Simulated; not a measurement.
Run report: Ga₂₇Sb₂₆Te (charge +1), field-gradient calculation (part 1 of 2)

- system: Ga₂₇Sb₂₆Te (defect cell, 54 atoms in the cell, total charge +1)
- method: DFT, PBE, plane waves, PAW, no spin polarisation

The structure derives from an entry of the Crystallography Open Database.

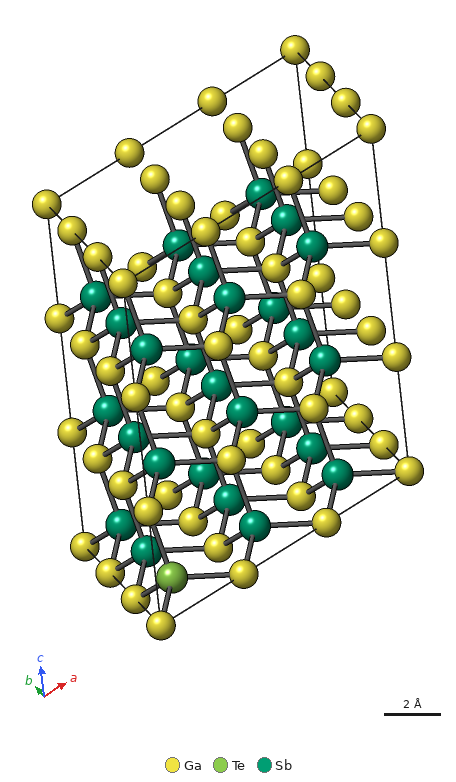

Fig. 1: The structure (ball-and-stick view of the cell of the calculation, seen slightly off an axis). An atom can appear more than once, as a periodic image. Near neighbours in the periodic cell (some may lie outside the picture): Ga has 3 Sb at 2.65 Å and 1 Te at 2.65 Å; Ga has 4 Sb at 2.65 Å; Te has 4 Ga at 2.65 Å; Sb has 4 Ga at 2.65 Å.

The input
```yaml
crystal:
  lattice:
    - [0.0, 9.177, 9.177]
    - [9.177, 0.0, 9.177]
    - [9.177, 9.177, 0.0]
  atoms:
    - { symbol: Ga, position: [0.0, 0.0, 0.0] }
    - { symbol: Ga, position: [0.0, 0.0, 0.3333333333] }
    - { symbol: Ga, position: [0.0, 0.0, 0.6666666667] }
    - { symbol: Ga, position: [0.0, 0.3333333333, 0.0] }
    - { symbol: Ga, position: [0.0, 0.3333333333, 0.3333333333] }
    - { symbol: Ga, position: [0.0, 0.3333333333, 0.6666666667] }
    - { symbol: Ga, position: [0.0, 0.6666666667, 0.0] }
    - { symbol: Ga, position: [0.0, 0.6666666667, 0.3333333333] }
    - { symbol: Ga, position: [0.0, 0.6666666667, 0.6666666667] }
    - { symbol: Ga, position: [0.3333333333, 0.0, 0.0] }
    - { symbol: Ga, position: [0.3333333333, 0.0, 0.3333333333] }
    - { symbol: Ga, position: [0.3333333333, 0.0, 0.6666666667] }
    - { symbol: Ga, position: [0.3333333333, 0.3333333333, 0.0] }
    - { symbol: Ga, position: [0.3333333333, 0.3333333333, 0.3333333333] }
    - { symbol: Ga, position: [0.3333333333, 0.3333333333, 0.6666666667] }
    - { symbol: Ga, position: [0.3333333333, 0.6666666667, 0.0] }
    - { symbol: Ga, position: [0.3333333333, 0.6666666667, 0.3333333333] }
    - { symbol: Ga, position: [0.3333333333, 0.6666666667, 0.6666666667] }
    - { symbol: Ga, position: [0.6666666667, 0.0, 0.0] }
    - { symbol: Ga, position: [0.6666666667, 0.0, 0.3333333333] }
    - { symbol: Ga, position: [0.6666666667, 0.0, 0.6666666667] }
    - { symbol: Ga, position: [0.6666666667, 0.3333333333, 0.0] }
    - { symbol: Ga, position: [0.6666666667, 0.3333333333, 0.3333333333] }
    - { symbol: Ga, position: [0.6666666667, 0.3333333333, 0.6666666667] }
    - { symbol: Ga, position: [0.6666666667, 0.6666666667, 0.0] }
    - { symbol: Ga, position: [0.6666666667, 0.6666666667, 0.3333333333] }
    - { symbol: Ga, position: [0.6666666667, 0.6666666667, 0.6666666667] }
    - { symbol: Te, position: [0.0833333333, 0.0833333333, 0.0833333333] }
    - { symbol: Sb, position: [0.0833333333, 0.0833333333, 0.4166666667] }
    - { symbol: Sb, position: [0.0833333333, 0.0833333333, 0.75] }
    - { symbol: Sb, position: [0.0833333333, 0.4166666667, 0.0833333333] }
    - { symbol: Sb, position: [0.0833333333, 0.4166666667, 0.4166666667] }
    - { symbol: Sb, position: [0.0833333333, 0.4166666667, 0.75] }
    - { symbol: Sb, position: [0.0833333333, 0.75, 0.0833333333] }
    - { symbol: Sb, position: [0.0833333333, 0.75, 0.4166666667] }
    - { symbol: Sb, position: [0.0833333333, 0.75, 0.75] }
    - { symbol: Sb, position: [0.4166666667, 0.0833333333, 0.0833333333] }
    - { symbol: Sb, position: [0.4166666667, 0.0833333333, 0.4166666667] }
    - { symbol: Sb, position: [0.4166666667, 0.0833333333, 0.75] }
    - { symbol: Sb, position: [0.4166666667, 0.4166666667, 0.0833333333] }
    - { symbol: Sb, position: [0.4166666667, 0.4166666667, 0.4166666667] }
    - { symbol: Sb, position: [0.4166666667, 0.4166666667, 0.75] }
    - { symbol: Sb, position: [0.4166666667, 0.75, 0.0833333333] }
    - { symbol: Sb, position: [0.4166666667, 0.75, 0.4166666667] }
    - { symbol: Sb, position: [0.4166666667, 0.75, 0.75] }
    - { symbol: Sb, position: [0.75, 0.0833333333, 0.0833333333] }
    - { symbol: Sb, position: [0.75, 0.0833333333, 0.4166666667] }
    - { symbol: Sb, position: [0.75, 0.0833333333, 0.75] }
    - { symbol: Sb, position: [0.75, 0.4166666667, 0.0833333333] }
    - { symbol: Sb, position: [0.75, 0.4166666667, 0.4166666667] }
    - { symbol: Sb, position: [0.75, 0.4166666667, 0.75] }
    - { symbol: Sb, position: [0.75, 0.75, 0.0833333333] }
    - { symbol: Sb, position: [0.75, 0.75, 0.4166666667] }
    - { symbol: Sb, position: [0.75, 0.75, 0.75] }
total_charge: 1
kpoints:
  mp_grid: { grid: [2, 2, 2] }
scf:
  occupations: { method: fermi_dirac, width: 0.01 }
hamiltonian:
  xc: pbe
  pseudopotentials: { kind: paw }
output:
  forces: true
  stress: true
  populations: true
  efg:
    quadrupole_moments_barn: { Ga: 0.107, Sb: -0.543 }
    contact_densities: true
```

Hardware: 4 threads of Arm Neoverse V2, 24 GiB of memory available, shared host.

Run as:
```bash
dft run input.yaml --threads 4 --pin off --max-ram 8192MiB --backend cpu --events-out ev --progress --plain --runs-dir out
```

What the program printed
```
Sb, Te: output.efg is read without spin–orbit coupling, which moves field gradients at and beside such atoms by some per cent and up to a factor of two; PAW files take it under magnetization.noncollinear and magnetization.spin_orbit
Engine: dft, aarch64-unknown-linux-gnu
Pseudopotentials: kind: paw
Pseudopotential: Ga, paw, valence charge 13, recommended cutoff 420 eV (normal), Ga.paw
Pseudopotential: Te, paw, valence charge 16, recommended cutoff 420 eV (normal), Te.paw
Pseudopotential: Sb, paw, valence charge 15, recommended cutoff 420 eV (normal), Sb.paw
Functional definition: PBE
  parameter kappa = 0.804
  parameter beta = 0.06672455060314922
  exchange = pbe_x(kappa = kappa, mu = beta*pi^2/3)
  correlation = pbe_c(beta = beta)
Crystal: 54 atoms, lattice volume = 1545.725 Å³
Basis set: ecut = 420 eV, 30395 PW (Γ), exchange–correlation on 180×180×180 points (8 copies of the dense FFT grid, shifted against one another)
Bands: 454, of which v1, the nominal top of the filled ones, is band 378 counted from 1 (377 counted from 0)
Symmetry: 24 space group operations
Space group: F-43m (ITA 216), of the structure as read, at distance tolerance 1.2e-4 Å
k-points: 3 of 8
Non-local potential: Ga, projectors of the file, l = 0: 2, l = 1: 2, l = 2: 3, l = 3: 1
Non-local potential: Te, projectors of the file, l = 0: 2, l = 1: 2, l = 2: 2, l = 3: 2
Non-local potential: Sb, projectors of the file, l = 0: 2, l = 1: 2, l = 2: 2, l = 3: 2
PAW form: soft (Blöchl's): semilocal exchange-correlation on the pseudo side does not see the compensation charge
PAW one-centre angular grid: Ga, 590 points (default); XC on 64 Gauss nodes
PAW one-centre angular grid: Te, 590 points (default); XC on 64 Gauss nodes
PAW one-centre angular grid: Sb, 590 points (default); XC on 64 Gauss nodes
Initial density: superposition of atomic densities (neutral atoms scaled as one to the charged cell's electrons: chi_scale 0, normalization atom), corrected by the library's trained network
Initial wavefunctions: pseudopotential atomic-orbital guess
Functional: x = pbe(κ = 0.804, μ = 0.2195149727645171), c = pbe(β = 0.06672455060314922)
SCF iter   1: F=—  HF=-277733.708737 eV  |F-HF|=—  |Δ(HF+E_count)|=         —  Δρ=5.37e-3  dr2=3.07e-1  ethr=1.77e-3  ⟨swp⟩=6.3  Hψ=5067  notcnv=0  defer=24
preconditioner: auto → LDOS  [insulator: Δε(μ)=0.373 eV  Ē_g=13.809 eV  σ=0.010 eV  W_gap=0.67  n_scr=338 (ndim 8)  ℏωp=20.8 eV  f_vac=0.091  D(μ)=16.69/eV (n_scr^D=64)  ε∞_Penn≈3.3  β→1.0]
SCF iter   2: F=—  HF=-277733.715271 eV  |F-HF|=—  |Δ(HF+E_count)|=   6.53e-3  Δρ=4.80e-3  dr2=2.15e-1  ethr=4.06e-5  ⟨swp⟩=3.0  Hψ=2745  notcnv=0  defer=206
SCF iter   3: F=—  HF=-277733.568576 eV  |F-HF|=—  |Δ(HF+E_count)|=   1.47e-1  Δρ=6.75e-4  dr2=5.73e-3  ethr=2.84e-5  ⟨swp⟩=2.3  Hψ=2123  notcnv=0  defer=206
SCF iter   4: F=—  HF=-277733.558719 eV  |F-HF|=—  |Δ(HF+E_count)|=   9.86e-3  Δρ=1.68e-4  dr2=4.47e-4  ethr=7.57e-7  ⟨swp⟩=2.0  Hψ=2312  notcnv=0  defer=206
SCF iter   5: F=—  HF=-277733.558825 eV  |F-HF|=—  |Δ(HF+E_count)|=   1.06e-4  Δρ=6.49e-5  dr2=8.49e-5  ethr=5.91e-8  ⟨swp⟩=2.0  Hψ=2291  notcnv=0  defer=206
SCF iter   6: F=—  HF=-277733.559422 eV  |F-HF|=—  |Δ(HF+E_count)|=   5.97e-4  Δρ=1.82e-5  dr2=1.64e-5  ethr=1.12e-8  ⟨swp⟩=2.0  Hψ=2291  notcnv=0  defer=206
SCF iter   7: F=—  HF=-277733.559418 eV  |F-HF|=—  |Δ(HF+E_count)|=   3.83e-6  Δρ=6.26e-6  dr2=6.57e-7  ethr=2.17e-9  ⟨swp⟩=2.0  Hψ=2276  notcnv=0  defer=206
SCF iter   8: F=—  HF=-277733.559418 eV  |F-HF|=—  |Δ(HF+E_count)|=   2.79e-8  Δρ=1.58e-6  dr2=1.09e-7  ethr=1.32e-11  ⟨swp⟩=12.7  Hψ=7126  notcnv=0
SCF iter   9: F=-277733.559418 eV  HF=-277733.559418 eV  |F-HF|=2.61e-8  |Δ(HF+E_count)|=   1.09e-8  Δρ=9.27e-7  dr2=1.47e-8  ethr=1.32e-11  ⟨swp⟩=4.0  Hψ=4368  notcnv=0
SCF 1 converged in 9 iterations: F = -277733.559418 eV  dr2 = 1.47e-8
  greatest PAW one-centre occupation: 0.998 electrons in one spin orbital (limit 2), on the Te atom at site 27 (counted from 0), in its partial waves of l = 2
```

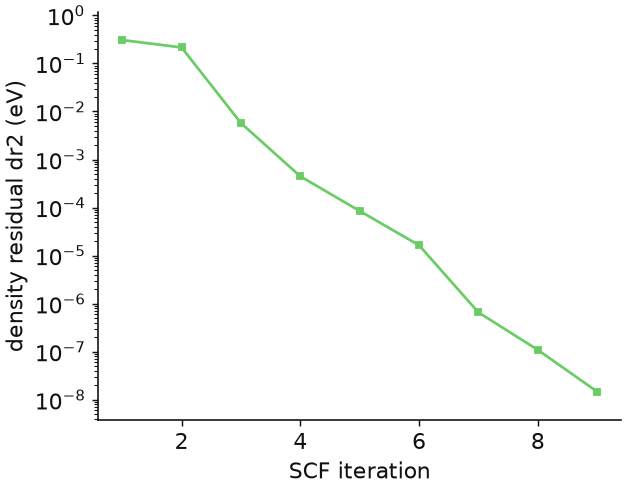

Fig. 2: Convergence of the self-consistent field: density residual dr2 against the SCF iteration. The residual falls at every step.

```
SCF converged after 9 iterations
Free energy (F): -277733.559418 eV
Harris-Foulkes:  -277733.559418 eV  (|F-HF|=2.61e-8)
Internal energy: -277733.554643 eV  (E = F + TS)
E sigma→0 (E₀):  -277733.557031 eV
Entropy (-TS):   -0.004775 eV (-0.088 meV/atom)
Fermi energy:    7.718222 eV
--- Per-component energies (eV) ---
  E_band       = -7124.632911
  E_kinetic    = 8690.201246
  E_local      = -105266.110428  (includes V_loc(G=0)·N_el)
  E_nonlocal   = 20580.606467
  E_hartree    = 48700.161353
  E_xc         = -5577.476863
  E_vxc        = -4157.207995  (∫ρ·V_xc dr)
  E_paw        = -177336.913592  (= ΣΔE_a)
  E_vpaw       = -24372.444103  (= ΣTr[D̂ρ^β])
  E_aug_tail   = -0.002775  (compensation charges beyond the density's cutoff)
  E_ewald      = -67524.020051
  E_smearing   = -0.004775  (= −TS)
  E_closure    = 0.000000  (closes the sum)
  E_deformation_potential = 13.076832  (in the stress; not in F)
  Σ components = -277733.559418   (vs F -277733.559418, Δ=0.00e0)
--- Forces (eV/Å), atoms counted from 1 ---
  atom   1  Ga    -0.41283955    -0.41283955    -0.41283955
  atom   2  Ga     0.41283955     0.41283955    -0.41283955
  atom   3  Ga     0.00000000    -0.00000000    -0.18132489
  atom   4  Ga     0.41283955    -0.41283955     0.41283955
  atom   5  Ga     0.05405099    -0.02035704    -0.02035704
  atom   6  Ga     0.02035704    -0.05405099    -0.02035704
  atom   7  Ga     0.00000000    -0.18132489    -0.00000000
  atom   8  Ga     0.02035704    -0.02035704    -0.05405099
  atom   9  Ga     0.18132489    -0.00000000     0.00000000
  atom  10  Ga    -0.41283955     0.41283955     0.41283955
  atom  11  Ga    -0.02035704     0.05405099    -0.02035704
  atom  12  Ga    -0.05405099     0.02035704    -0.02035704
  atom  13  Ga    -0.02035704    -0.02035704     0.05405099
  atom  14  Ga     0.00000000    -0.00000000    -0.00000000
  atom  15  Ga     0.02035704     0.02035704     0.05405099
  atom  16  Ga    -0.05405099    -0.02035704     0.02035704
  atom  17  Ga     0.02035704     0.05405099     0.02035704
  atom  18  Ga    -0.00118072     0.00118072     0.00118072
  atom  19  Ga    -0.18132489    -0.00000000    -0.00000000
  atom  20  Ga    -0.02035704     0.02035704    -0.05405099
  atom  21  Ga     0.00000000     0.18132489    -0.00000000
  atom  22  Ga    -0.02035704    -0.05405099     0.02035704
  atom  23  Ga     0.05405099     0.02035704     0.02035704
  atom  24  Ga     0.00118072    -0.00118072     0.00118072
  atom  25  Ga     0.00000000    -0.00000000     0.18132489
  atom  26  Ga     0.00118072     0.00118072    -0.00118072
  atom  27  Ga    -0.00118072    -0.00118072    -0.00118072
  atom  28  Te    -0.00000000     0.00000000     0.00000000
  atom  29  Sb    -0.04320945    -0.04320945     0.15462009
  atom  30  Sb     0.04320945     0.04320945     0.15462009
  atom  31  Sb    -0.04320945     0.15462009    -0.04320945
  atom  32  Sb    -0.01931065     0.01931065     0.01931065
  atom  33  Sb    -0.15462009     0.04320945    -0.04320945
  atom  34  Sb     0.04320945     0.15462009     0.04320945
  atom  35  Sb    -0.15462009    -0.04320945     0.04320945
  atom  36  Sb    -0.01718826     0.01718826     0.01718826
  atom  37  Sb     0.15462009    -0.04320945    -0.04320945
  atom  38  Sb     0.01931065    -0.01931065     0.01931065
  atom  39  Sb     0.04320945    -0.15462009    -0.04320945
  atom  40  Sb     0.01931065     0.01931065    -0.01931065
  atom  41  Sb    -0.01931065    -0.01931065    -0.01931065
  atom  42  Sb    -0.00000000     0.00000000    -0.00319696
  atom  43  Sb     0.04320945    -0.04320945    -0.15462009
  atom  44  Sb    -0.00000000    -0.00319696    -0.00000000
  atom  45  Sb     0.00319696     0.00000000     0.00000000
  atom  46  Sb     0.15462009     0.04320945     0.04320945
  atom  47  Sb    -0.04320945    -0.15462009     0.04320945
  atom  48  Sb     0.01718826    -0.01718826     0.01718826
  atom  49  Sb    -0.04320945     0.04320945    -0.15462009
  atom  50  Sb    -0.00319696     0.00000000    -0.00000000
  atom  51  Sb    -0.00000000     0.00319696     0.00000000
  atom  52  Sb     0.01718826     0.01718826    -0.01718826
  atom  53  Sb    -0.00000000     0.00000000     0.00319696
  atom  54  Sb    -0.01718826    -0.01718826    -0.01718826
  max |Σ_I F_I| component: 1.18e-16 eV/Å
--- Stress (GPa, compression-positive) ---
        2.611298       0.000000      -0.000000
        0.000000       2.611298       0.000000
       -0.000000       0.000000       2.611298
  P = ⅓ Tr σ = 2.6113 GPa (26.113 kbar)
--- PAW observables at the nuclei: V_zz in 10²¹ V/m², potentials from the cell's mean, atoms counted from 1 ---
  atom   1  Ga V_zz =    +6.086146   η = 0.0000   by run symmetry: allowed   C_q = +15.7464 MHz
            electrostatic potential = -4130.639647 V   contact ρ = 187425.194026 e/Å³
  atom   2  Ga V_zz =    +6.086146   η = 0.0000   by run symmetry: allowed   C_q = +15.7464 MHz
            electrostatic potential = -4130.639647 V   contact ρ = 187425.194026 e/Å³
  atom   3  Ga V_zz =    -0.627812   η = 0.8993   by run symmetry: allowed   C_q = -1.6243 MHz
            electrostatic potential = -4130.925165 V   contact ρ = 187423.534563 e/Å³
  atom   4  Ga V_zz =    +6.086146   η = 0.0000   by run symmetry: allowed   C_q = +15.7464 MHz
            electrostatic potential = -4130.639647 V   contact ρ = 187425.194026 e/Å³
  atom   5  Ga V_zz =    -0.268859   η = 0.8613   by run symmetry: allowed   C_q = -0.6956 MHz
            electrostatic potential = -4130.972012 V   contact ρ = 187423.094386 e/Å³
  atom   6  Ga V_zz =    -0.268859   η = 0.8613   by run symmetry: allowed   C_q = -0.6956 MHz
            electrostatic potential = -4130.972012 V   contact ρ = 187423.094386 e/Å³
  atom   7  Ga V_zz =    -0.627812   η = 0.8993   by run symmetry: allowed   C_q = -1.6243 MHz
            electrostatic potential = -4130.925165 V   contact ρ = 187423.534563 e/Å³
  atom   8  Ga V_zz =    -0.268859   η = 0.8613   by run symmetry: allowed   C_q = -0.6956 MHz
            electrostatic potential = -4130.972012 V   contact ρ = 187423.094386 e/Å³
  atom   9  Ga V_zz =    -0.627812   η = 0.8993   by run symmetry: allowed   C_q = -1.6243 MHz
            electrostatic potential = -4130.925165 V   contact ρ = 187423.534563 e/Å³
  atom  10  Ga V_zz =    +6.086146   η = 0.0000   by run symmetry: allowed   C_q = +15.7464 MHz
            electrostatic potential = -4130.639647 V   contact ρ = 187425.194026 e/Å³
  atom  11  Ga V_zz =    -0.268859   η = 0.8613   by run symmetry: allowed   C_q = -0.6956 MHz
            electrostatic potential = -4130.972012 V   contact ρ = 187423.094386 e/Å³
  atom  12  Ga V_zz =    -0.268859   η = 0.8613   by run symmetry: allowed   C_q = -0.6956 MHz
            electrostatic potential = -4130.972012 V   contact ρ = 187423.094386 e/Å³
  atom  13  Ga V_zz =    -0.268859   η = 0.8613   by run symmetry: allowed   C_q = -0.6956 MHz
            electrostatic potential = -4130.972012 V   contact ρ = 187423.094386 e/Å³
  atom  14  Ga V_zz =    +0.000000   η = 0.0000   by run symmetry: forbidden   C_q = +0.0000 MHz
            electrostatic potential = -4131.009913 V   contact ρ = 187422.972549 e/Å³
  atom  15  Ga V_zz =    -0.268859   η = 0.8613   by run symmetry: allowed   C_q = -0.6956 MHz
            electrostatic potential = -4130.972012 V   contact ρ = 187423.094386 e/Å³
  atom  16  Ga V_zz =    -0.268859   η = 0.8613   by run symmetry: allowed   C_q = -0.6956 MHz
            electrostatic potential = -4130.972012 V   contact ρ = 187423.094386 e/Å³
  atom  17  Ga V_zz =    -0.268859   η = 0.8613   by run symmetry: allowed   C_q = -0.6956 MHz
            electrostatic potential = -4130.972012 V   contact ρ = 187423.094386 e/Å³
  atom  18  Ga V_zz =    +0.033472   η = 0.0000   by run symmetry: allowed   C_q = +0.0866 MHz
            electrostatic potential = -4131.010051 V   contact ρ = 187422.955453 e/Å³
  atom  19  Ga V_zz =    -0.627812   η = 0.8993   by run symmetry: allowed   C_q = -1.6243 MHz
            electrostatic potential = -4130.925165 V   contact ρ = 187423.534563 e/Å³
  atom  20  Ga V_zz =    -0.268859   η = 0.8613   by run symmetry: allowed   C_q = -0.6956 MHz
            electrostatic potential = -4130.972012 V   contact ρ = 187423.094386 e/Å³
  atom  21  Ga V_zz =    -0.627812   η = 0.8993   by run symmetry: allowed   C_q = -1.6243 MHz
            electrostatic potential = -4130.925165 V   contact ρ = 187423.534563 e/Å³
  atom  22  Ga V_zz =    -0.268859   η = 0.8613   by run symmetry: allowed   C_q = -0.6956 MHz
            electrostatic potential = -4130.972012 V   contact ρ = 187423.094386 e/Å³
  atom  23  Ga V_zz =    -0.268859   η = 0.8613   by run symmetry: allowed   C_q = -0.6956 MHz
            electrostatic potential = -4130.972012 V   contact ρ = 187423.094386 e/Å³
  atom  24  Ga V_zz =    +0.033472   η = 0.0000   by run symmetry: allowed   C_q = +0.0866 MHz
            electrostatic potential = -4131.010051 V   contact ρ = 187422.955453 e/Å³
  atom  25  Ga V_zz =    -0.627812   η = 0.8993   by run symmetry: allowed   C_q = -1.6243 MHz
            electrostatic potential = -4130.925165 V   contact ρ = 187423.534563 e/Å³
  atom  26  Ga V_zz =    +0.033472   η = 0.0000   by run symmetry: allowed   C_q = +0.0866 MHz
            electrostatic potential = -4131.010051 V   contact ρ = 187422.955453 e/Å³
  atom  27  Ga V_zz =    +0.033472   η = 0.0000   by run symmetry: allowed   C_q = +0.0866 MHz
            electrostatic potential = -4131.010051 V   contact ρ = 187422.955453 e/Å³
  atom  28  Te V_zz =    +0.000000   η = 0.0000   by run symmetry: forbidden
            electrostatic potential = -8645.676081 V   contact ρ = 1468725.843443 e/Å³
  atom  29  Sb V_zz =    +4.308785   η = 0.1877   by run symmetry: allowed   C_q = -56.5730 MHz
            electrostatic potential = -8407.424668 V   contact ρ = 1350065.389062 e/Å³
  atom  30  Sb V_zz =    +4.308785   η = 0.1877   by run symmetry: allowed   C_q = -56.5730 MHz
            electrostatic potential = -8407.424668 V   contact ρ = 1350065.389062 e/Å³
  atom  31  Sb V_zz =    +4.308785   η = 0.1877   by run symmetry: allowed   C_q = -56.5730 MHz
            electrostatic potential = -8407.424668 V   contact ρ = 1350065.389062 e/Å³
  atom  32  Sb V_zz =    -0.739440   η = 0.0000   by run symmetry: allowed   C_q = +9.7086 MHz
            electrostatic potential = -8407.518054 V   contact ρ = 1350064.353133 e/Å³
  atom  33  Sb V_zz =    +4.308785   η = 0.1877   by run symmetry: allowed   C_q = -56.5730 MHz
            electrostatic potential = -8407.424668 V   contact ρ = 1350065.389062 e/Å³
  atom  34  Sb V_zz =    +4.308785   η = 0.1877   by run symmetry: allowed   C_q = -56.5730 MHz
            electrostatic potential = -8407.424668 V   contact ρ = 1350065.389062 e/Å³
```

The run behind this (54 atoms in its input) needed 1.8 min (wall time) on 4 threads of Arm Neoverse V2. The machine was shared with other jobs. The program was a development build.
